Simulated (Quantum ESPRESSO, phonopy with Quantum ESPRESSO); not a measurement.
# Grüneisen parameters and expansion of KBr (Fm-3m), part 7 of 8

Aim: how the vibrations of KBr shift with volume, and the expansion that follows.

Measurements to reproduce:
- volume expansion coefficient 116.1 1e-6/K and heat capacity C_P per formula unit 52.3 J/mol/K near room temperature (given in “High-Throughput Prediction of Finite-Temperature Properties using the Quasi-Harmonic Approximation”, 2016, arXiv:1603.06924)
- volume expansion coefficient 117.6 1e-6/K near room temperature (given in “Descriptors for thermal expansion in solids”, 2017, arXiv:1701.03966)

Quantum ESPRESSO 7.5; DFT PBE, scalar-relativistic, plane waves, GBRV ultrasoft pseudopotentials.

So far. Step 17 (Ground state at this cell, V/V0 1.04): The run ends at a pressure of -0.53 GPa. Step 18 (Zone-centre response): The Born charges sum to zero within 0.012 e; the rest is removed before use. Acoustic frequencies in this log differ from zero by the error of the sum rule, which ph.x does not impose.

## 19. A displaced supercell

One atom (for the harmonic constants) or a pair of atoms (for the cubic ones) is moved by a few hundredths of an ångström; the forces on all atoms give a column of force constants. The threshold is tight because the forces are small.

System of this step: KBr. The structure is orthorhombic, space group Imm2 (No. 44). Conventional cell: a = 9.480 Å, b = 13.407 Å, c = 9.480 Å, α = 90.00°, β = 90.00°, γ = 90.00°. K has 6 Br at 3.34 to 3.37 Å nearest. Nearest to K lie 6 Br at 3.35 Å. K has 6 Br at 3.35 Å nearest. Br has 6 K at 3.35 Å nearest. Farther neighbours and most contacts between anions are not listed.

File disp-00001.in:

```
&CONTROL
  calculation = 'scf'
  prefix      = 'x'
  outdir      = './tmp'
  pseudo_dir  = './pseudo'
  tprnfor     = .true.
  disk_io     = 'none'
/
&SYSTEM
  ibrav       = 0
  nat         = 16
  ntyp        = 2
  ecutwfc     = 40.0
  ecutrho     = 240.0
  occupations = 'fixed'
  nbnd        = 66
/
&ELECTRONS
  conv_thr         = 1.0d-11
  mixing_beta      = 0.7
  electron_maxstep = 100
/
ATOMIC_SPECIES
 K      39.0983  K.upf
 Br     79.9040  Br.upf
CELL_PARAMETERS angstrom
     0.000000000    6.703618283    6.703618283
     6.703618283    0.000000000    6.703618283
     6.703618283    6.703618283    0.000000000
ATOMIC_POSITIONS crystal
 K      0.002109627   0.000000000   0.000000000
 K      0.500000000   0.000000000   0.000000000
 K      0.000000000   0.500000000   0.000000000
 K      0.500000000   0.500000000   0.000000000
 K      0.000000000   0.000000000   0.500000000
 K      0.500000000   0.000000000   0.500000000
 K      0.000000000   0.500000000   0.500000000
 K      0.500000000   0.500000000   0.500000000
 Br     0.250000000   0.250000000   0.250000000
 Br     0.750000000   0.250000000   0.250000000
 Br     0.250000000   0.750000000   0.250000000
 Br     0.750000000   0.750000000   0.250000000
 Br     0.250000000   0.250000000   0.750000000
 Br     0.750000000   0.250000000   0.750000000
 Br     0.250000000   0.750000000   0.750000000
 Br     0.750000000   0.750000000   0.750000000
K_POINTS automatic
 2 2 2 0 0 0
```

On the command line:

```sh
$ OMP_NUM_THREADS=1 mpirun -n 2 pw.x -nk 2 -in disp-00001.in > disp-00001.out
```

Log:

```text
[banner, memory and clock lines left out]
Program PWSCF v.7.5

     Message from routine setup:
     using ibrav=0 with symmetry is DISCOURAGED, use correct ibrav instead

     G-vector sticks info

     bravais-lattice index     =            0
     lattice parameter (alat)  =      17.9153  a.u.
     unit-cell volume          =    4065.8788 (a.u.)^3
     number of atoms/cell      =           16
     number of atomic types    =            2
     number of electrons       =       128.00
[...]
atom    1 type  1   force =    -0.00000000   -0.00078068   -0.00078068
     atom    2 type  1   force =    -0.00000000    0.00018533    0.00018533
     atom    3 type  1   force =     0.00014137   -0.00001476    0.00004432
[...]
atom   15 type  2   force =     0.00000113    0.00003100    0.00003100
     atom   16 type  2   force =     0.00000035   -0.00001276   -0.00001276

     Total force =     0.001271     Total SCF correction =     0.000001
     Message from routine punch:
     Nothing written, as per user request (disk_io='none')
[key lines of the parts left out:]
!    total energy              =    -832.76172641 Ry
convergence has been achieved in  16 iterations
```

It took 4.4 min on 2 MPI ranks of Arm Neoverse V2, shared host.

## 20. Lattice dynamics at this volume, V/V0 1.04

This step: DFT PBE, scalar-relativistic, plane waves, GBRV ultrasoft pseudopotentials (phonopy with Quantum ESPRESSO 4.10.0 / 7.5).

Wall time 4.4 min (4 threads).

Phonopy, LO-TO term from ph.x's tensors. The phonon branches at the labelled points (cm⁻¹):

| point | branch 1 | branch 2 | branch 3 | branch 4 | branch 5 | branch 6 |
| --- | --- | --- | --- | --- | --- | --- |
| Γ | 0 | 0 | 0 | 101 | 101 | 151 |
| X | 42 | 42 | 72 | 104 | 104 | 111 |
| U | 50 | 65 | 66 | 97 | 109 | 111 |
| jump to K | 50 | 65 | 66 | 97 | 109 | 111 |
| Γ | 0 | 0 | 0 | 101 | 101 | 151 |
| L | 63 | 63 | 87 | 87 | 88 | 135 |
| W | 59 | 59 | 68 | 96 | 109 | 109 |
| X | 42 | 42 | 72 | 104 | 104 | 111 |

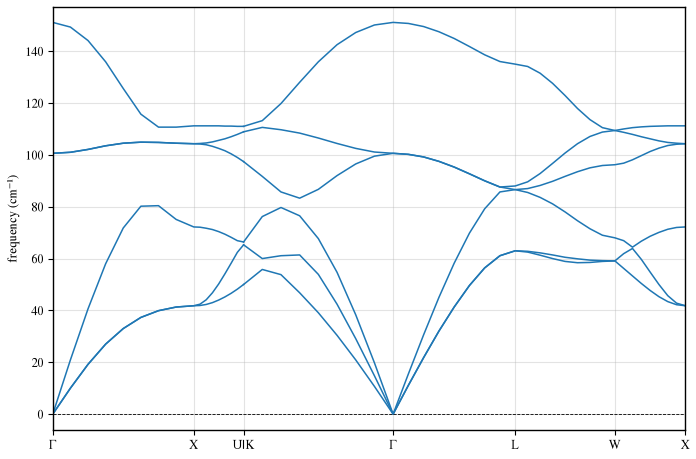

Phonon branches along the path.

No mode is imaginary beyond numerical noise along the path. The highest zone-centre mode (no LO–TO term) moved by -9.3 % for a volume change of +4.0 %.

The time given is that of the 2 pw.x runs on displaced cells behind this step.

## 21. Self-consistent run, V/V0 1.06

A tight ground state at this cell gives the energy of this member; its pressure is the stress at this cutoff, which can carry an offset from the finite basis.

This step: DFT PBE, scalar-relativistic, plane waves, GBRV ultrasoft pseudopotentials (Quantum ESPRESSO 7.5).

System of this step: KBr. The structure is cubic, space group Fm-3m (No. 225). Conventional cell: a = 6.746 Å, b = 6.746 Å, c = 6.746 Å, α = 90.00°, β = 90.00°, γ = 90.00°. K has 6 Br at 3.37 Å nearest. Br has 6 K at 3.37 Å nearest. Farther neighbours and most contacts between anions are not listed.

File scf.in:

```
&CONTROL
  calculation = 'scf'
  prefix      = 'x'
  outdir      = './tmp'
  pseudo_dir  = './pseudo'
  tprnfor     = .true.
  tstress     = .true.
/
&SYSTEM
  ibrav       = 0
  nat         = 2
  ntyp        = 2
  ecutwfc     = 40.0
  ecutrho     = 240.0
  occupations = 'fixed'
  nbnd        = 10
/
&ELECTRONS
  conv_thr         = 1.0d-12
  mixing_beta      = 0.7
  electron_maxstep = 100
/
ATOMIC_SPECIES
 K      39.0983  K.upf
 Br     79.9040  Br.upf
CELL_PARAMETERS angstrom
     0.000000000    3.373158820    3.373158820
     3.373158820    0.000000000    3.373158820
     3.373158820    3.373158820    0.000000000
ATOMIC_POSITIONS crystal
 K      0.000000000   0.000000000   0.000000000
 Br     0.500000000   0.500000000   0.500000000
K_POINTS automatic
 8 8 8 0 0 0
```

On the command line:

```sh
$ OMP_NUM_THREADS=1 mpirun -n 4 pw.x -nk 4 -in scf.in > scf.out
```

Log:

```text
[banner, memory and clock lines left out]
Program PWSCF v.7.5

     Message from routine setup:
     using ibrav=0 with symmetry is DISCOURAGED, use correct ibrav instead

     G-vector sticks info

     bravais-lattice index     =            0
     lattice parameter (alat)  =       9.0147  a.u.
     unit-cell volume          =     518.0086 (a.u.)^3
     number of atoms/cell      =            2
     number of atomic types    =            2
     number of electrons       =        16.00
[...]
atom    2 type  2   force =     0.00000000   -0.00000000   -0.00000000

     Total force =     0.000000     Total SCF correction =     0.000000

     Computing stress (Cartesian axis) and pressure

          total   stress  (Ry/bohr**3)                   (kbar)     P=       -7.70
  -0.00005234   0.00000000   0.00000000           -7.70        0.00        0.00
   0.00000000  -0.00005234   0.00000000            0.00       -7.70        0.00
   0.00000000   0.00000000  -0.00005234            0.00        0.00       -7.70

     XML data file, charge density, pseudopotentials, collected wavefunctions
[key lines of the parts left out:]
!    total energy              =    -104.09518213 Ry
convergence has been achieved in  13 iterations
```

Run time: 7.5 s. Hardware: 4 MPI ranks; 30 s of CPU time.

The run ends at a pressure of -0.77 GPa.

## 22. Born charges and dielectric tensor

In a polar crystal the Born charges and ε∞ give the long-range dipole term that a finite supercell misses. They are those of this k-mesh and were not tested on a denser one; where the gap is small they converge slowly, and the LO modes with them.

File ph.in:

```
phonons
&INPUTPH
  prefix = 'x'
  outdir = './tmp'
  fildyn = 'x.dyn'
  tr2_ph = 1.0d-18
  epsil  = .true.
/
0.000000000 0.000000000 0.000000000
```

scf.in is that of step 21.

On the command line:

```sh
$ OMP_NUM_THREADS=1 mpirun -n 4 ph.x -nk 4 -in ph.in > ph.out
```

Log:

```text
[banner, memory and clock lines left out]
Program PHONON v.7.5

     ./tmp/x.save/

     IMPORTANT: XC functional enforced from input :
     Exchange-correlation= PBE
                           (   1   4   3   4   0   0   0)
     Any further DFT definition will be discarded
     Please, verify this is what you really want

     G-vector sticks info

     Check: negative core charge=   -0.000001
     Reading collected, re-writing distributed wavefunctions in ./tmp/

     Number and degeneracy of irreps per q-point
       N         xq(1)         xq(2)         xq(3)   N irreps
[...]
freq (    1) =      -0.105789 [THz] =      -3.528738 [cm-1]
     freq (    2) =      -0.105789 [THz] =      -3.528738 [cm-1]
     freq (    3) =      -0.105789 [THz] =      -3.528738 [cm-1]
     freq (    4) =       2.869773 [THz] =      95.725311 [cm-1]
     freq (    5) =       2.869773 [THz] =      95.725311 [cm-1]
     freq (    6) =       2.869773 [THz] =      95.725311 [cm-1]
 **************************************************************************

     Mode symmetry, O_h (m-3m)  point group:

     freq (   1-   3) =         -3.5  [cm-1]   --> T_1u G_15  G_4- I
     freq (   4-   6) =         95.7  [cm-1]   --> T_1u G_15  G_4- I
```

It took 94 s on 4 MPI ranks.

ε∞:

```
2.48 0.00 0.00
0.00 2.48 0.00
0.00 0.00 2.48
```

The Born charges sum to zero within 0.013 e; the rest is removed before use. Acoustic frequencies in this log differ from zero by the error of the sum rule, which ph.x does not impose.

## 23. A displaced supercell

One atom (for the harmonic constants) or a pair of atoms (for the cubic ones) is moved by a few hundredths of an ångström; the forces on all atoms give a column of force constants. The threshold is tight because the forces are small.

System of this step: KBr. It takes space group Imm2 (No. 44, orthorhombic). The conventional cell has a = 9.541 Å, b = 13.493 Å, c = 9.541 Å, α = 90.00°, β = 90.00°, γ = 90.00°. K has 6 Br at 3.36 to 3.39 Å nearest. K has 6 Br at 3.37 Å nearest. Nearest to K lie 6 Br at 3.37 Å. Nearest to Br lie 6 K at 3.37 Å. Farther neighbours and most contacts between anions are not listed.

Edit disp-00001.in of step 19 so:

```diff
@@ -26,7 +26,7 @@
 CELL_PARAMETERS angstrom
-     0.000000000    6.703618283    6.703618283
-     6.703618283    0.000000000    6.703618283
-     6.703618283    6.703618283    0.000000000
+     0.000000000    6.746317640    6.746317640
+     6.746317640    0.000000000    6.746317640
+     6.746317640    6.746317640    0.000000000
 ATOMIC_POSITIONS crystal
- K      0.002109627   0.000000000   0.000000000
+ K      0.002096275   0.000000000   0.000000000
  K      0.500000000   0.000000000   0.000000000
```

On the command line:

```sh
$ OMP_NUM_THREADS=1 mpirun -n 2 pw.x -nk 2 -in disp-00001.in > disp-00001.out
```

Log:

```text
[banner, memory and clock lines left out]
Program PWSCF v.7.5

     Message from routine setup:
     using ibrav=0 with symmetry is DISCOURAGED, use correct ibrav instead

     G-vector sticks info

     bravais-lattice index     =            0
     lattice parameter (alat)  =      18.0294  a.u.
     unit-cell volume          =    4144.0688 (a.u.)^3
     number of atoms/cell      =           16
     number of atomic types    =            2
     number of electrons       =       128.00
[...]
atom    1 type  1   force =    -0.00000000   -0.00072366   -0.00072366
     atom    2 type  1   force =     0.00000000    0.00018167    0.00018167
     atom    3 type  1   force =     0.00013926   -0.00001371    0.00004222
[...]
atom   15 type  2   force =     0.00000088    0.00003301    0.00003301
     atom   16 type  2   force =     0.00000032   -0.00001267   -0.00001267

     Total force =     0.001179     Total SCF correction =     0.000001
     Message from routine punch:
     Nothing written, as per user request (disk_io='none')
[key lines of the parts left out:]
!    total energy              =    -832.76089359 Ry
convergence has been achieved in  15 iterations
```

The job ended after 4.1 min (2 MPI ranks).

## 24. Lattice dynamics at this volume, V/V0 1.06

This step: DFT PBE, scalar-relativistic, plane waves, GBRV ultrasoft pseudopotentials (phonopy with Quantum ESPRESSO 4.10.0 / 7.5).

Wall time 4.1 min (4 threads); 16 min of CPU time.

No mode is imaginary beyond numerical noise along the path. The highest zone-centre mode (no LO–TO term) moved by -13.6 % for a volume change of +6.0 %.

The time given is that of the 2 pw.x runs on displaced cells behind this step.

## 25. Self-consistent run, V/V0 1.085

A tight ground state at this cell gives the energy of this member; its pressure is the stress at this cutoff, which can carry an offset from the finite basis.

This step: DFT PBE, scalar-relativistic, plane waves, GBRV ultrasoft pseudopotentials (Quantum ESPRESSO 7.5).

System of this step: KBr. The structure is cubic, space group Fm-3m (No. 225). Conventional cell: a = 6.799 Å, b = 6.799 Å, c = 6.799 Å, α = 90.00°, β = 90.00°, γ = 90.00°. K has 6 Br at 3.40 Å nearest. Nearest to Br lie 6 K at 3.40 Å. Farther neighbours and most contacts between anions are not listed.

Edit scf.in of step 22 so:

```diff
@@ -26,5 +26,5 @@
 CELL_PARAMETERS angstrom
-     0.000000000    3.373158820    3.373158820
-     3.373158820    0.000000000    3.373158820
-     3.373158820    3.373158820    0.000000000
+     0.000000000    3.399471574    3.399471574
+     3.399471574    0.000000000    3.399471574
+     3.399471574    3.399471574    0.000000000
 ATOMIC_POSITIONS crystal
```

On the command line:

```sh
$ OMP_NUM_THREADS=1 mpirun -n 4 pw.x -nk 4 -in scf.in > scf.out
```

Log:

```text
[banner, memory and clock lines left out]
Program PWSCF v.7.5

     Message from routine setup:
     using ibrav=0 with symmetry is DISCOURAGED, use correct ibrav instead

     G-vector sticks info

     bravais-lattice index     =            0
     lattice parameter (alat)  =       9.0850  a.u.
     unit-cell volume          =     530.2258 (a.u.)^3
     number of atoms/cell      =            2
     number of atomic types    =            2
     number of electrons       =        16.00
[...]
atom    2 type  2   force =     0.00000000    0.00000000   -0.00000000

     Total force =     0.000000     Total SCF correction =     0.000000

     Computing stress (Cartesian axis) and pressure

          total   stress  (Ry/bohr**3)                   (kbar)     P=      -10.29
  -0.00006995   0.00000000  -0.00000000          -10.29        0.00       -0.00
   0.00000000  -0.00006995  -0.00000000            0.00      -10.29       -0.00
  -0.00000000  -0.00000000  -0.00006995           -0.00       -0.00      -10.29

     XML data file, charge density, pseudopotentials, collected wavefunctions
[key lines of the parts left out:]
!    total energy              =    -104.09486468 Ry
convergence has been achieved in  13 iterations
```

It took 7.5 s on 4 MPI ranks; 30 s of CPU time.

The run ends at a pressure of -1.03 GPa.

## 26. Zone-centre response

In a polar crystal the Born charges and ε∞ give the long-range dipole term that a finite supercell misses. They are those of this k-mesh and were not tested on a denser one; where the gap is small they converge slowly, and the LO modes with them.

ph.in is that of step 22.

scf.in is that of step 25.

On the command line:

```sh
$ OMP_NUM_THREADS=1 mpirun -n 4 ph.x -nk 4 -in ph.in > ph.out
```

Log:

```text
[banner, memory and clock lines left out]
Program PHONON v.7.5

     ./tmp/x.save/

     IMPORTANT: XC functional enforced from input :
     Exchange-correlation= PBE
                           (   1   4   3   4   0   0   0)
     Any further DFT definition will be discarded
     Please, verify this is what you really want

     G-vector sticks info

     Check: negative core charge=   -0.000001
     Reading collected, re-writing distributed wavefunctions in ./tmp/

     Number and degeneracy of irreps per q-point
       N         xq(1)         xq(2)         xq(3)   N irreps
[...]
freq (    1) =      -0.118380 [THz] =      -3.948744 [cm-1]
     freq (    2) =      -0.118380 [THz] =      -3.948744 [cm-1]
     freq (    3) =      -0.118380 [THz] =      -3.948744 [cm-1]
     freq (    4) =       2.690666 [THz] =      89.750944 [cm-1]
     freq (    5) =       2.690666 [THz] =      89.750944 [cm-1]
     freq (    6) =       2.690666 [THz] =      89.750944 [cm-1]
 **************************************************************************

     Mode symmetry, O_h (m-3m)  point group:

     freq (   1-   3) =         -3.9  [cm-1]   --> T_1u G_15  G_4- I
     freq (   4-   6) =         89.8  [cm-1]   --> T_1u G_15  G_4- I
```

Wall time 95 s (4 MPI ranks); 6.3 min of CPU time.

ε∞:

```
2.45 0.00 0.00
0.00 2.45 0.00
0.00 0.00 2.45
```

The Born charges sum to zero within 0.013 e; the rest is removed before use. Acoustic frequencies in this log differ from zero by the error of the sum rule, which ph.x does not impose.

## 27. Forces on a displaced cell

One atom (for the harmonic constants) or a pair of atoms (for the cubic ones) is moved by a few hundredths of an ångström; the forces on all atoms give a column of force constants. The threshold is tight because the forces are small.

System of this step: KBr. Symmetry: Imm2, No. 44, orthorhombic system. Conventional cell: a = 9.615 Å, b = 13.598 Å, c = 9.615 Å, α = 90.00°, β = 90.00°, γ = 90.00°. Nearest to K lie 6 Br at 3.39 to 3.41 Å. K has 6 Br at 3.40 Å nearest. Nearest to K lie 6 Br at 3.40 Å. Br has 6 K at 3.40 Å nearest. Farther neighbours and most contacts between anions are not listed.

Edit disp-00001.in of step 23 so:

```diff
@@ -26,7 +26,7 @@
 CELL_PARAMETERS angstrom
-     0.000000000    6.746317640    6.746317640
-     6.746317640    0.000000000    6.746317640
-     6.746317640    6.746317640    0.000000000
+     0.000000000    6.798943149    6.798943149
+     6.798943149    0.000000000    6.798943149
+     6.798943149    6.798943149    0.000000000
 ATOMIC_POSITIONS crystal
- K      0.002096275   0.000000000   0.000000000
+ K      0.002080049   0.000000000   0.000000000
  K      0.500000000   0.000000000   0.000000000
```

On the command line:

```sh
$ OMP_NUM_THREADS=1 mpirun -n 2 pw.x -nk 2 -in disp-00001.in > disp-00001.out
```

Log:

```text
[banner, memory and clock lines left out]
Program PWSCF v.7.5

     Message from routine setup:
     using ibrav=0 with symmetry is DISCOURAGED, use correct ibrav instead

     G-vector sticks info

     bravais-lattice index     =            0
     lattice parameter (alat)  =      18.1700  a.u.
     unit-cell volume          =    4241.8062 (a.u.)^3
     number of atoms/cell      =           16
     number of atomic types    =            2
     number of electrons       =       128.00
[...]
atom    1 type  1   force =    -0.00000000   -0.00065939   -0.00065939
     atom    2 type  1   force =     0.00000000    0.00017737    0.00017737
     atom    3 type  1   force =     0.00013654   -0.00001386    0.00004102
[...]
atom   15 type  2   force =     0.00000087    0.00003510    0.00003510
     atom   16 type  2   force =     0.00000024   -0.00001240   -0.00001240

     Total force =     0.001076     Total SCF correction =     0.000001
     Message from routine punch:
     Nothing written, as per user request (disk_io='none')
[key lines of the parts left out:]
!    total energy              =    -832.75908514 Ry
convergence has been achieved in  16 iterations
```

Wall time 4.1 min (2 MPI ranks); 8.1 min of CPU time.

## 28. Phonons, V/V0 1.085

This step: DFT PBE, scalar-relativistic, plane waves, GBRV ultrasoft pseudopotentials (phonopy with Quantum ESPRESSO 4.10.0 / 7.5).

Run time: 4.9 min. Hardware: 4 threads; 18 min of CPU time.

Phonopy, LO-TO term from ph.x's tensors. The phonon branches at the labelled points (cm⁻¹):

| point | branch 1 | branch 2 | branch 3 | branch 4 | branch 5 | branch 6 |
| --- | --- | --- | --- | --- | --- | --- |
| Γ | 0 | 0 | 0 | 90 | 90 | 144 |
| X | 43 | 43 | 72 | 93 | 93 | 100 |
| U | 48 | 64 | 65 | 86 | 99 | 100 |
| jump to K | 48 | 64 | 65 | 86 | 99 | 100 |
| Γ | 0 | 0 | 0 | 90 | 90 | 144 |
| L | 57 | 57 | 78 | 78 | 83 | 128 |
| W | 59 | 59 | 62 | 88 | 98 | 98 |
| X | 43 | 43 | 72 | 93 | 93 | 100 |

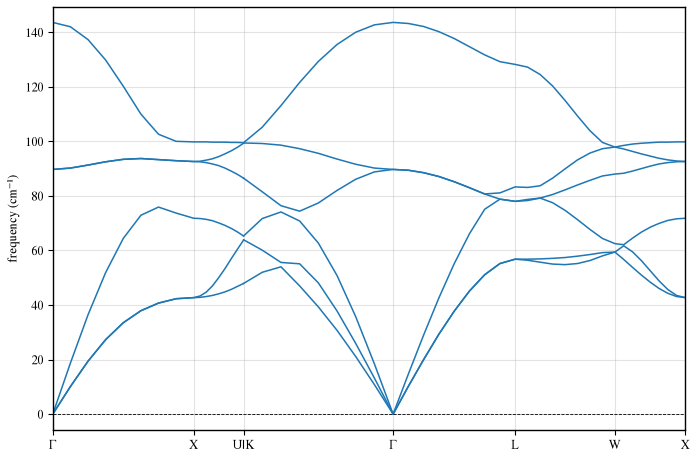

Phonon branches along the path.

No mode is imaginary beyond numerical noise along the path. The highest zone-centre mode (no LO–TO term) moved by -19.1 % for a volume change of +8.5 %.

The time given is that of the 2 pw.x runs on displaced cells behind this step.

(Part 7 of 8 ends here.)

[Logs are printed without paths, hosts, clocks, repeated set-up lines and the standing remarks that a program may print on its own settings, such as how far it seeks lower states.]

[Hosts, paths, dates, database ids (printed as entryN), source tags and the programs' standing remarks are cut or masked in the printed files.]

[A step with changed settings may run another functional than the one named; its input shows which.]

[Of the runs on displaced cells, only some may be shown.]
